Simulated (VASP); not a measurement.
# Infrared lines of SiC

Moissanite 3C (SiC), cubic, space group F4̄3m (No. 216), with a = 4.331 Å. Zone-centre modes computed with LDA in VASP, at the computed lattice constants. Each line is drawn with a width of 12 cm⁻¹, chosen for the plot; the lines are those of transverse modes, and the longitudinal ones of polar modes lie higher.

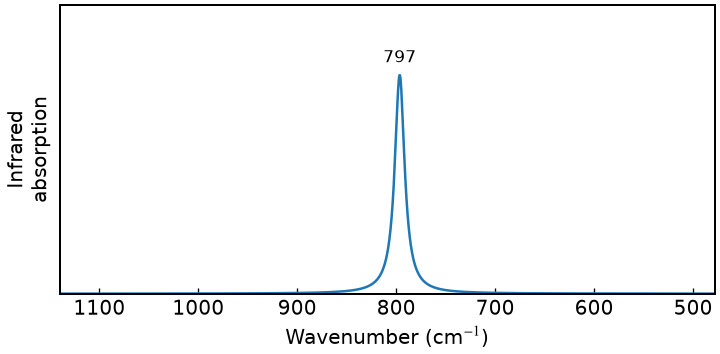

With two atoms in the primitive cell there are 3 optical modes. The two transverse ones lie at 796.5 cm⁻¹; the longitudinal one is lifted by its electric field.

The run (VASP, DFPT phonons and dielectric response, LDA, SiC, 2 atoms, k-mesh 16×16×16, cutoff 560 eV) took 4.1 min on 4 MPI ranks of AMD EPYC 7R43 (Zen 3), shared host.
